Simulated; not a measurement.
**Single-point calculation, with input and output: CH5AlClNSSi**

CH5AlClNSSi, computed with RKS SPW92/pcseg-2.

The geometry comes from this level: PBE0-D4/def2-TZVP. Figures and captions count atoms from 1; the log counts them from 0 in places.

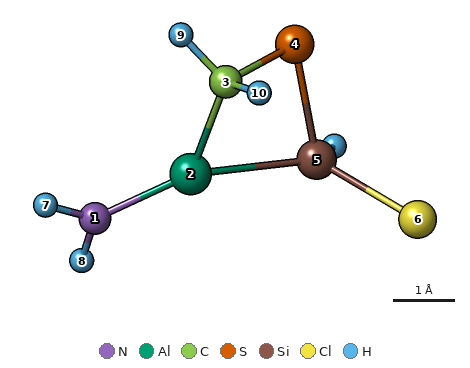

**Figure 1.** The structure (ball-and-stick view, seen at a tilt; atoms are numbered from 1 in the order of the input). Sticks mark near contacts.

### Input
```yaml
crystal:
  periodic: [false, false, false]
  atoms:
    - {symbol: N, position_ang: [0.280417, -1.723449, -1.658789]}
    - {symbol: Al, position_ang: [0.152946, -0.364554, -0.544389]}
    - {symbol: C, position_ang: [1.261765, 0.152436, 0.994652]}
    - {symbol: S, position_ang: [-0.199299, 0.659676, 1.999872]}
    - {symbol: Si, position_ang: [-1.479603, 1.150236, 0.335283]}
    - {symbol: Cl, position_ang: [-1.412046, 3.148638, -0.225563]}
    - {symbol: H, position_ang: [1.058034, -2.362559, -1.709511]}
    - {symbol: H, position_ang: [-0.422711, -1.978295, -2.333902]}
    - {symbol: H, position_ang: [1.765603, -0.655592, 1.528574]}
    - {symbol: H, position_ang: [1.949668, 0.991128, 0.892969]}
    - {symbol: H, position_ang: [-2.889372, 0.925334, 0.741305]}
basis:
  gaussian: {orbitals: pcseg-2}
hamiltonian: {xc: {name: SPW92}}
output: {forces: true}
```

Launched with:
```bash
dft run in.yaml --threads 4 --pin off --events-out ev --progress --plain --max-ram 10444MiB
```

### Output
```
Functional definition: SPW92
  name "SPW92"
  cite "Dirac, Proc. Camb. Phil. Soc. 26, 376 (1930) doi:10.1017/S0305004100016108"
  cite "Slater, Phys. Rev. 81, 385 (1951) doi:10.1103/PhysRev.81.385"
  cite "Perdew & Wang, Phys. Rev. B 45, 13244 (1992) doi:10.1103/PhysRevB.45.13244"
  exchange = slater_x
  correlation = pw_c
1610 factors; their error is unknown
mean field evaluation 1: about -40265.4875 eV, gradient 1.0e2 eV
mean field evaluation 2: about -40184.1812 eV, gradient 1.7e2 eV
mean field evaluation 4: about -40285.7974 eV, gradient 2.5e1 eV
mean field evaluation 8: about -40287.4983 eV, gradient 3.7e-1 eV
mean field evaluation 16: about -40287.4379 eV, gradient 3.5e-3 eV
mean field -40287.43791577 eV, -1480.5360355984 hartree, gradient 4.0e-5 eV, S^2 0.000000; 0 other end points of the search recorded, 0 dependent functions left out
the calculation of the forces begins
reference -40287.43797137 eV, -1480.5360376417 hartree; 39, 39 occupied and 227, 227 virtual orbitals, 1610 factors
Total energy: -40287.43797137 eV, -1480.5360376417 hartree
Atom 0 at     0.280417    -1.723449    -1.658789 Å, force    -0.047904     0.469335     0.390436 eV/Å
Atom 1 at     0.152946    -0.364554    -0.544389 Å, force     0.038272     0.038642     0.093626 eV/Å
Atom 2 at     1.261765     0.152436     0.994652 Å, force    -0.504187     0.022021    -0.070570 eV/Å
Atom 3 at    -0.199299     0.659676     1.999872 Å, force     0.048300    -0.071094    -0.192124 eV/Å
Atom 4 at    -1.479603     1.150236     0.335283 Å, force     0.269657     0.056534    -0.068725 eV/Å
Atom 5 at    -1.412046     3.148638    -0.225563 Å, force    -0.008429    -0.092084     0.020751 eV/Å
Atom 6 at     1.058034    -2.362559    -1.709511 Å, force     0.387878    -0.292281    -0.001066 eV/Å
Atom 7 at    -0.422711    -1.978295    -2.333902 Å, force    -0.354666    -0.103119    -0.315062 eV/Å
Atom 8 at     1.765603    -0.655592     1.528574 Å, force     0.139944    -0.243989     0.134311 eV/Å
Atom 9 at     1.949668     0.991128     0.892969 Å, force     0.196540     0.235022    -0.064636 eV/Å
Atom 10 at    -2.889372     0.925334     0.741305 Å, force    -0.165406    -0.018987     0.073058 eV/Å
Dipole moment:     0.279465    -0.647487    -0.410945 e Å
```

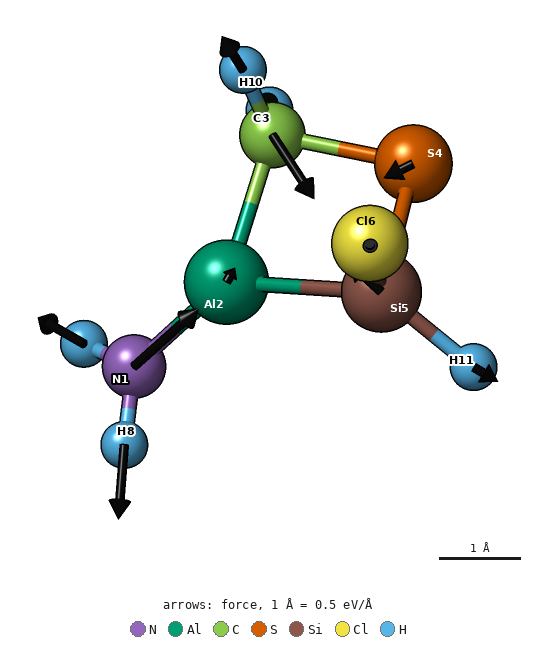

**Figure 2.** Forces on the atoms as black arrows (ball-and-stick view, seen at a tilt; atoms are numbered from 1 in the order of the input). The largest act on N1 (0.61 eV/Å); C3 (0.51 eV/Å); H7, H8 (0.49 eV/Å); H9, H10 (0.31 eV/Å), among others. The geometry is not a stationary point of this energy.

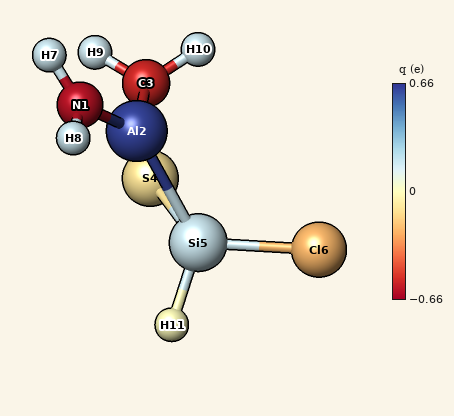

**Figure 3.** Mulliken charges, as the colour of each atom (ball-and-stick view, seen at a tilt; atoms are numbered from 1 in the order of the input; Mulliken charges depend strongly on the basis). By element: N −0.60, Al +0.63, C −0.54, S −0.10, Si +0.17, Cl −0.23 and H −0.01 to +0.18 e.

### Key numbers

| quantity | value |
| --- | --- |
| outcome | converged |
| total energy | −40287.4380 eV |
| SCF solution under orbital rotations | stable |
| largest force (length of the vector) | 0.612 eV/Å |
| dipole moment | 3.92 D |
| hardware | 4 threads of Intel Xeon, 15 GiB of memory available, shared host |
| wall time | 1.4 s (CPU time 4.7 s) |
| peak memory | 0.4 GiB |
